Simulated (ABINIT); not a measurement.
**TaNbAg2O6 (P4/mmm): G0W0 on several meshes in ABINIT**

Wanted: mesh dependence and cost of G0W0 for TaNbAg2O6 (P4/mmm).

Calculated with ABINIT 10.8.3; LDA and many-body steps on it, plane waves.

## Step 1: The starting structure

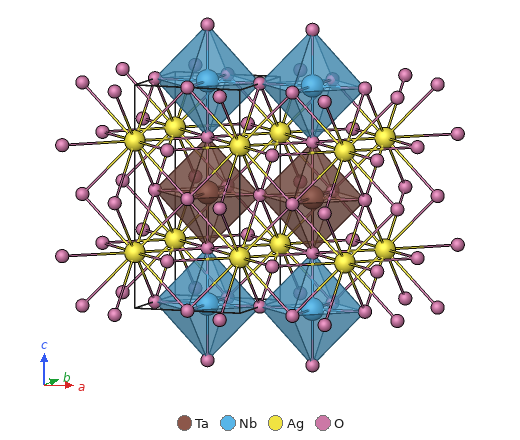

Start, viewed slightly off an axis; tantalum brown, niobium blue, silver yellow, oxygen pink. 2×1×1 cells are drawn. Some periodic images of atoms are drawn too.

As a file:

```cif
data_structure
_symmetry_space_group_name_H-M 'P4/mmm'
_symmetry_Int_Tables_number 123
_cell_length_a 4.0086
_cell_length_b 4.0086
_cell_length_c 8.0222
_cell_angle_alpha 90.000
_cell_angle_beta 90.000
_cell_angle_gamma 90.000
_cell_volume 128.91
loop_
_atom_site_label
_atom_site_type_symbol
_atom_site_symmetry_multiplicity
_atom_site_Wyckoff_symbol
_atom_site_fract_x
_atom_site_fract_y
_atom_site_fract_z
_atom_site_occupancy
Ta1 Ta 1 d 0.50000 0.50000 0.50000 1
Nb1 Nb 1 c 0.50000 0.50000 0.00000 1
Ag1 Ag 2 g 0.00000 0.00000 0.75000 1
O1 O 2 f 0.50000 0.00000 0.00000 1
O2 O 2 e 0.50000 0.00000 0.50000 1
O3 O 2 h 0.50000 0.50000 0.74852 1
```

The cell and positions are those that the Materials Project relaxed with its own functionals (PBE, PBE+U or r2SCAN), kept fixed. Spin-orbit coupling is left out unless a step names it.

## Step 2: Empty states on the mesh, 2×2×1 mesh, 283 bands

This step: ABINIT 10.8.3; DFT, LDA, plane waves, norm-conserving pseudopotentials.

The sums over transitions need many empty states on a uniform mesh; this step solves for them.

Input file run.abi:

```
acell 3*1.0 Angstrom
rprim 
  4.008597000000 0.000000000000 0.000000000000
  0.000000000000 4.008597000000 0.000000000000
  0.000000000000 0.000000000000 8.022233000000
ntypat 4
znucl 73 41 47 8
natom 10
typat 1 2 3 3 4 4 4 4 4 4
xred 
  0.500000000000 0.500000000000 0.500000000000
  0.500000000000 0.500000000000 0.000000000000
  0.000000000000 0.000000000000 0.750000000000
  0.000000000000 0.000000000000 0.250000000000
  0.500000000000 0.000000000000 0.000000000000
  0.500000000000 0.000000000000 0.500000000000
  0.500000000000 0.500000000000 0.748523000000
  0.500000000000 0.500000000000 0.251477000000
  0.000000000000 0.500000000000 0.000000000000
  0.000000000000 0.500000000000 0.500000000000
pp_dirpath "pseudos"
pseudos "Ta.upf, Nb.upf, Ag.upf, O.upf"
ecut 39
ngkpt 2 2 1
nshiftk 1
shiftk 0 0 0
kptopt 1
chksymbreak 0
iscf -2
irdden 1
istwfk *1
nband 283
nbdbuf 24
tolwfr 1e-09
nstep 60
prtvol 0
indata_prefix "in"
outdata_prefix "out"
tmpdata_prefix "tmp"
```

On the command line:

```
OMP_NUM_THREADS=1 mpirun -n 4 abinit run.abi > log
```

Numbers of over 12 decimals in the logs are rounded to 6 here.

Output:

```text
.Version 10.8.3 of ABINIT. v10.8.2 released Aug 2026.

 Symmetries : space group P4/m m m (#123); Bravais tP (primitive tetrag.)
[... echo of the input left out ...]
== DATASET  1 ==================================================================
-   mpi_nproc: 4, omp_nthreads: 1 (-1 if OMP is not activated)
-    --> not optimal distribution: autoparal keyword recommended in input file <--

--- !DatasetInfo
iteration_state: {dtset: 1, }
dimensions: {natom: 10, nkpt: 3, mband: 283, nsppol: 1, nspinor: 1, nspden: 1, mpw: 10142, }
cutoff_energies: {ecut:  39.0, pawecutdg:  -1.0, }
[...]
2.97573    2.98909    2.99298    2.99376    2.99376    3.00498    3.01034    3.01679
   3.01779    3.05199    3.05204    3.06871    3.06913    3.06986    3.08179    3.08380
   3.09269    3.09759    3.10427
 prteigrs : prtvol=0 or 1, do not print more k-points.

== END DATASET(S) ==============================================================
================================================================================

 -outvars: echo values of variables after computation  --------
            nband         283
             nkpt           3
          spgroup         123
 [... the other variables as echoed above ...]

 Calculation completed.
```

Run time: 5.4 min. Hardware: 4 MPI ranks of Arm Neoverse N1, shared host; peak memory 0.49 GiB.

This step gave:

- gap: 1.353 eV
- k of the valence top: 0.5, 0, 0
- k of the conduction bottom: 0, 0, 0
- least direct gap: 1.543 eV
- k points computed: 3
- lowest point of the top converged band, above the valence top: 72.3918 eV

On this mesh the gap is 1.353 eV.

The density comes from a self-consistent run that is not shown.

## Step 3: Screening, 2×2×1 mesh, 135 bands, screening to 114.3 eV

The RPA dielectric matrix is built and inverted for each q.

This step: RPA screening on LDA, plane waves, norm-conserving pseudopotentials.

run.abi: that of step 2 with these lines changed.

```diff
@@ -28,10 +28,11 @@
 chksymbreak 0
-iscf -2
-irdden 1
 istwfk *1
-nband 283
-nbdbuf 24
-tolwfr 1e-09
-nstep 60
-prtvol 0
+occopt 1
+irdwfk 1
+optdriver 3
+nband 135
+ecuteps 4.2
+inclvkb 2
+awtr 1
+symchi 1
 indata_prefix "in"
```

Output:

```text
.Version 10.8.3 of ABINIT. v10.8.2 released Aug 2026.

 Symmetries : space group P4/m m m (#123); Bravais tP (primitive tetrag.)
[... echo of the input left out ...]
== DATASET  1 ==================================================================
-   mpi_nproc: 4, omp_nthreads: 1 (-1 if OMP is not activated)

--- !DatasetInfo
iteration_state: {dtset: 1, }
dimensions: {natom: 10, nkpt: 3, mband: 135, nsppol: 1, nspinor: 1, nspden: 1, mpw: 10142, }
cutoff_energies: {ecut:  39.0, pawecutdg:  -1.0, }
electrons: {nelect:   1.00000000E+02, charge:   0.00000000E+00, occopt:   1.00000000E+00, tsmear:   1.00000000E-02, }

 SCREENING: Calculation of the susceptibility and dielectric matrices

 Based on a program developped by R.W. Godby, V. Olevano, G. Onida, and L. Reining.
 Incorporated in ABINIT by V. Olevano, G.-M. Rignanese, and M. Torrent.
.Using double precision arithmetic ; gwpc =  8

[... cell and pseudopotentials left out ...]
--------------------------------------------------------------------------------

 ==== K-mesh for the wavefunctions ====
 Number of points in the irreducible wedge :     3
[... list of points left out ...]
 Together with 16 symmetry operations and time-reversal symmetry
 yields     4 points in the full Brillouin Zone.

 ==== Q-mesh for the screening function ====
 Number of points in the irreducible wedge :     3
[... list of points left out ...]
 Together with 16 symmetry operations and time-reversal symmetry
 yields     4 points in the full Brillouin Zone.

 setmesh: FFT mesh size selected  =    30x   30x   60
          total number of points  =        54000

 vcoul_init : cutoff-mode = AUXILIARY_FUNCTION
 q-points for optical limit:   1
     1)      0.000010    0.000020    0.000030

- screening: taking advantage of time-reversal symmetry
- Maximum band index for partially occupied states nbvw = 50
- Remaining bands to be divided among processors   nbcw = 85
- Number of bands treated by each node ~21

 Number of electrons calculated from density =  100.0000; Expected =  100.0000
 average of density, n =  0.114954
 r_s =    1.2758
 omega_plasma =   32.7052 [eV]

 calculating chi0 at frequencies [eV] :
  1    0.000000E+00    0.000000E+00
  2    0.000000E+00    3.270523E+01

--------------------------------------------------------------------------------
  q-point number  1        q = ( 0.000000, 0.000000, 0.000000) [r.l.u.]
--------------------------------------------------------------------------------
[... chi0 elements left out ...]
 For q-point:  0.000010 0.000020 0.000030
  dielectric constant =  14.7214
  dielectric constant without local fields =  15.4876

  Average fulfillment of the sum rule on Im[epsilon] for q-point    1 :     42.83  [%]
[... wings left out ...]
  q-point number  2        q = ( 0.500000, 0.000000, 0.000000) [r.l.u.]
--------------------------------------------------------------------------------
[... chi0 elements left out ...]
  Average fulfillment of the sum rule on Im[epsilon] for q-point    2 :     45.27  [%]

 [... 1 further q-points ...]
```

The job ended after 98 s (4 MPI ranks; peak memory 1.9 GiB; 6.5 min of CPU time).

This step gave:

| Quantity | Value |
| --- | --- |
| ε∞ with local fields, on this mesh, along the program's q direction | 14.72 |
| the same without local fields | 15.49 |
| plasma frequency | 32.71 eV |
| plane waves in the screening matrix | 353 |

Local fields lower ε∞ by 5 %. On a Γ-centred mesh this coarse the value itself is usually too large, while a short band sum pulls it down.

## Step 4: 2×2×1

The self-energy is evaluated for the states that the input lists, and the levels follow from it, in one-shot runs by the linearised quasiparticle equation.

This step: G0W0 on LDA, plane waves, norm-conserving pseudopotentials.

run.abi: that of step 3 with these lines changed.

```diff
@@ -31,8 +31,17 @@
 irdwfk 1
-optdriver 3
+optdriver 4
 nband 135
+gwcalctyp 0
+ecutsigx 39
+symsigma 1
+nkptgw 2
+kptgw 
+  0.5000000000 0.0000000000 0.0000000000
+  0.0000000000 0.0000000000 0.0000000000
+bdgw 
+  49 52
+  49 52
 ecuteps 4.2
-inclvkb 2
-awtr 1
-symchi 1
+irdscr 1
+ppmodel 1
 indata_prefix "in"
```

Output:

```text
.Version 10.8.3 of ABINIT. v10.8.2 released Aug 2026.

 Symmetries : space group P4/m m m (#123); Bravais tP (primitive tetrag.)
[... echo of the input left out ...]
== DATASET  1 ==================================================================
-   mpi_nproc: 4, omp_nthreads: 1 (-1 if OMP is not activated)

--- !DatasetInfo
iteration_state: {dtset: 1, }
dimensions: {natom: 10, nkpt: 3, mband: 135, nsppol: 1, nspinor: 1, nspden: 1, mpw: 10142, }
cutoff_energies: {ecut:  39.0, pawecutdg:  -1.0, }
electrons: {nelect:   1.00000000E+02, charge:   0.00000000E+00, occopt:   1.00000000E+00, tsmear:   1.00000000E-02, }

 SIGMA: Calculation of the GW corrections

 Based on a program developped by R.W. Godby, V. Olevano, G. Onida, and L. Reining.
 Incorporated in ABINIT by V. Olevano, G.-M. Rignanese, and M. Torrent.
.Using double precision arithmetic ; gwpc =  8

[... cell and pseudopotentials left out ...]
--------------------------------------------------------------------------------

 ==== K-mesh for the wavefunctions ====
 Number of points in the irreducible wedge :     3
[... list of points left out ...]
 Together with 16 symmetry operations and time-reversal symmetry
 yields     4 points in the full Brillouin Zone.

 ==== Q-mesh for screening function ====
 Number of points in the irreducible wedge :     3
[... list of points left out ...]
 Together with 16 symmetry operations and time-reversal symmetry
 yields     4 points in the full Brillouin Zone.

 vcoul_init : cutoff-mode = AUXILIARY_FUNCTION
 q-points for optical limit:   1
     1)      0.000010    0.000020    0.000030
 setmesh: FFT mesh size selected  =    45x   45x   90
          total number of points  =       182250

 Number of electrons calculated from density =  100.0000; Expected =  100.0000
 average of density, n =  0.114954
 r_s =    1.2758
 omega_plasma =   32.7052 [eV]

 === KS Band Gaps ===
  >>>> For spin  1
   Minimum direct gap =   1.5427 [eV], located at k-point      :   0.0000  0.0000  0.0000
   Fundamental gap    =   1.3530 [eV], Top of valence bands at :   0.5000  0.0000  0.0000
                                       Bottom of conduction at :   0.0000  0.0000  0.0000
 SIGMA fundamental parameters:
 PLASMON POLE MODEL  1
 number of plane-waves for SigmaX                10119
 number of plane-waves for SigmaC and W            353
 number of plane-waves for wavefunctions         10119
 number of bands                                   135
 number of independent spin polarizations            1
 number of spinorial components                      1
 number of k-points in IBZ                           3
 number of q-points in IBZ                           3
 number of symmetry operations                      16
 number of k-points in BZ                            4
 number of q-points in BZ                            4
 number of frequencies for dSigma/dE                 9
 frequency step for dSigma/dE [eV]                0.25
 number of omega for Sigma on real axis              0
 max omega for Sigma on real axis  [eV]           0.00
 zcut for avoiding poles [eV]                     0.10

 EPSILON^-1 parameters (SCR file):
 dimension of the eps^-1 matrix on file            353
 dimension of the eps^-1 matrix used               353
 number of plane-waves for wavefunctions         10119
 number of bands                                   135
 number of q-points in IBZ                           3
 number of frequencies                               2
 number of real frequencies                          1
 number of imag frequencies                          1

 matrix elements of self-energy operator (all in [eV])

 Perturbative Calculation

--- !SelfEnergy_ee
iteration_state: {dtset: 1, }
kpoint     : [   0.500,    0.000,    0.000, ]
spin       : 1
KS_gap     :    1.566
QP_gap     :    2.823
Delta_QP_KS:    1.257
data: !SigmaeeData |
     Band     E0 <VxcDFT>   SigX SigC(E0)      Z dSigC/dE  Sig(E)    E-E0       E
       49   5.648 -22.907 -28.750   5.797   0.778  -0.286 -22.942  -0.036   5.613
       50   5.832 -21.305 -26.516   5.551   0.766  -0.306 -21.045   0.260   6.093
       51   7.398 -15.771  -9.536  -4.363   0.811  -0.233 -14.253   1.518   8.916
       52   9.630 -18.672 -12.544  -4.090   0.777  -0.287 -17.089   1.583  11.214

--- !SelfEnergy_ee
iteration_state: {dtset: 1, }
kpoint     : [   0.000,    0.000,    0.000, ]
spin       : 1
KS_gap     :    1.543
QP_gap     :    3.026
Delta_QP_KS:    1.483
data: !SigmaeeData |
     Band     E0 <VxcDFT>   SigX SigC(E0)      Z dSigC/dE  Sig(E)    E-E0       E
       49   5.643 -22.907 -28.755   5.787   0.778  -0.286 -22.955  -0.047   5.595
       50   5.643 -22.907 -28.755   5.787   0.778  -0.286 -22.955  -0.047   5.595
       51   7.185 -16.383 -10.292  -4.311   0.807  -0.239 -14.947   1.436   8.621
       52   7.337 -12.228  -6.863  -4.066   0.826  -0.210 -11.154   1.074   8.411

== END DATASET(S) ==============================================================
================================================================================

 -outvars: echo values of variables after computation  --------
           etotal      0.0000000000E+00
            nband         135
             nkpt           3
          spgroup         123
 [... the other variables as echoed above ...]

 Calculation completed.
```

Run time: 21 s. Hardware: 4 MPI ranks; peak memory 1.1 GiB.

Numbers from this step:

```yaml
g0w0_gap_on_the_points_computed: 2.318 eV
starting_gap_on_the_mesh: 1.353 eV
k_of_the_valence_top: 0.5, 0, 0
k_of_the_conduction_bottom: 0, 0, 0
z_at_the_valence_top: 0.766
z_at_the_conduction_bottom: 0.826
least_direct_g0w0_gap_on_the_computed_points: 2.816 eV
```

The gap on the mesh goes from 1.35 eV to 2.32 eV, a correction of +0.97 eV.

## Step 5: Empty states on the mesh, 4×4×2 mesh, 147 bands

This step: DFT, LDA, plane waves, norm-conserving pseudopotentials.

run.abi: that of step 4 with these lines changed.

```diff
@@ -23,3 +23,3 @@
 ecut 39
-ngkpt 2 2 1
+ngkpt 4 4 2
 nshiftk 1
@@ -28,20 +28,10 @@
 chksymbreak 0
+iscf -2
+irdden 1
 istwfk *1
-occopt 1
-irdwfk 1
-optdriver 4
-nband 135
-gwcalctyp 0
-ecutsigx 39
-symsigma 1
-nkptgw 2
-kptgw 
-  0.5000000000 0.0000000000 0.0000000000
-  0.0000000000 0.0000000000 0.0000000000
-bdgw 
-  49 52
-  49 52
-ecuteps 4.2
-irdscr 1
-ppmodel 1
+nband 147
+nbdbuf 12
+tolwfr 1e-09
+nstep 60
+prtvol 0
 indata_prefix "in"
```

Output:

```text
.Version 10.8.3 of ABINIT. v10.8.2 released Aug 2026.

 Symmetries : space group P4/m m m (#123); Bravais tP (primitive tetrag.)
[... echo of the input left out ...]
== DATASET  1 ==================================================================
-   mpi_nproc: 4, omp_nthreads: 1 (-1 if OMP is not activated)

--- !DatasetInfo
iteration_state: {dtset: 1, }
dimensions: {natom: 10, nkpt: 12, mband: 147, nsppol: 1, nspinor: 1, nspden: 1, mpw: 10176, }
cutoff_energies: {ecut:  39.0, pawecutdg:  -1.0, }
[...]
1.54869    1.54933    1.55199    1.59057    1.60180    1.60180    1.60666    1.61216
   1.61216    1.63187    1.63665    1.64886    1.64886    1.73773    1.73776    1.73793
   1.74696    1.74710    1.75657
 prteigrs : prtvol=0 or 1, do not print more k-points.

== END DATASET(S) ==============================================================
================================================================================

 -outvars: echo values of variables after computation  --------
            nband         147
             nkpt          12
          spgroup         123
 [... the other variables as echoed above ...]

 Calculation completed.
```

Wall time 5.4 min (4 MPI ranks); peak memory 0.67 GiB.

Numbers from this step:

| Item | Value |
| --- | --- |
| gap | 1.353 eV |
| k of the valence top | 0.5, 0, 0 |
| k of the conduction bottom | 0, 0, 0 |
| least direct gap | 1.543 eV |
| k points computed | 12 |
| lowest point of the top converged band, above the valence top | 37.75 eV |

On this mesh the gap is 1.353 eV.

## Step 6: Screening, 4×4×2 mesh, 135 bands, screening to 114.3 eV

This step: RPA screening on LDA, plane waves, norm-conserving pseudopotentials.

run.abi: that of step 5 with these lines changed.

```diff
@@ -28,10 +28,11 @@
 chksymbreak 0
-iscf -2
-irdden 1
 istwfk *1
-nband 147
-nbdbuf 12
-tolwfr 1e-09
-nstep 60
-prtvol 0
+occopt 1
+irdwfk 1
+optdriver 3
+nband 135
+ecuteps 4.2
+inclvkb 2
+awtr 1
+symchi 1
 indata_prefix "in"
```

Output:

```text
.Version 10.8.3 of ABINIT. v10.8.2 released Aug 2026.

 Symmetries : space group P4/m m m (#123); Bravais tP (primitive tetrag.)
[... echo of the input left out ...]
== DATASET  1 ==================================================================
-   mpi_nproc: 4, omp_nthreads: 1 (-1 if OMP is not activated)

--- !DatasetInfo
iteration_state: {dtset: 1, }
dimensions: {natom: 10, nkpt: 12, mband: 135, nsppol: 1, nspinor: 1, nspden: 1, mpw: 10176, }
cutoff_energies: {ecut:  39.0, pawecutdg:  -1.0, }
electrons: {nelect:   1.00000000E+02, charge:   0.00000000E+00, occopt:   1.00000000E+00, tsmear:   1.00000000E-02, }

 SCREENING: Calculation of the susceptibility and dielectric matrices

 Based on a program developped by R.W. Godby, V. Olevano, G. Onida, and L. Reining.
 Incorporated in ABINIT by V. Olevano, G.-M. Rignanese, and M. Torrent.
.Using double precision arithmetic ; gwpc =  8

[... cell and pseudopotentials left out ...]
--------------------------------------------------------------------------------

 ==== K-mesh for the wavefunctions ====
 Number of points in the irreducible wedge :    12
[... list of points left out ...]
 Together with 16 symmetry operations and time-reversal symmetry
 yields    32 points in the full Brillouin Zone.

 ==== Q-mesh for the screening function ====
 Number of points in the irreducible wedge :    12
[... list of points left out ...]
 Together with 16 symmetry operations and time-reversal symmetry
 yields    32 points in the full Brillouin Zone.

 setmesh: FFT mesh size selected  =    30x   30x   60
          total number of points  =        54000

 vcoul_init : cutoff-mode = AUXILIARY_FUNCTION
 q-points for optical limit:   1
     1)      0.000010    0.000020    0.000030

- screening: taking advantage of time-reversal symmetry
- Maximum band index for partially occupied states nbvw = 50
- Remaining bands to be divided among processors   nbcw = 85
- Number of bands treated by each node ~21

 Number of electrons calculated from density =  100.0000; Expected =  100.0000
 average of density, n =  0.114954
 r_s =    1.2758
 omega_plasma =   32.7052 [eV]

 calculating chi0 at frequencies [eV] :
  1    0.000000E+00    0.000000E+00
  2    0.000000E+00    3.270523E+01

--------------------------------------------------------------------------------
  q-point number  1        q = ( 0.000000, 0.000000, 0.000000) [r.l.u.]
--------------------------------------------------------------------------------
[... chi0 elements left out ...]
 For q-point:  0.000010 0.000020 0.000030
  dielectric constant =   8.0279
  dielectric constant without local fields =   8.3635

  Average fulfillment of the sum rule on Im[epsilon] for q-point    1 :     42.96  [%]
[... wings left out ...]
  q-point number  2        q = ( 0.250000, 0.000000, 0.000000) [r.l.u.]
--------------------------------------------------------------------------------
[... chi0 elements left out ...]
  Average fulfillment of the sum rule on Im[epsilon] for q-point    2 :     50.73  [%]

 [... 10 further q-points ...]
```

Run time: 13 min. Hardware: 4 MPI ranks; peak memory 4.4 GiB.

Numbers from this step:

```
ε∞ with local fields, on this mesh, along the program's q direction : 8.028
the same without local fields                                       : 8.364
plasma frequency                                                    : 32.71 eV
plane waves in the screening matrix                                 : 353
```

(Continued in part 2 of 2.)

[Paths, hosts, dates, memory and timing lines, banners, echoed tables and standing remarks are left out of the program output.]

[Logs are printed without paths, hosts, clocks, repeated set-up lines and the standing remarks that a program may print on its own settings, such as how far it seeks lower states.]

[Runs of the session that timed out or met a known fault of the program may be left out.]

[Hosts, paths, dates, database ids (printed as entryN), source tags and the programs' standing remarks are cut or masked in the printed files.]

[G0W0 gaps are taken among the corrected bands and points alone; a level outside them can change the order at an edge.]

[Where the unnamed code stands beside ABINIT at settings called matched, ABINIT's density can come from a denser mesh and the files from another edition; pairs whose starting gaps differed by over 0.03 eV were left out, so agreement reads better than it is.]
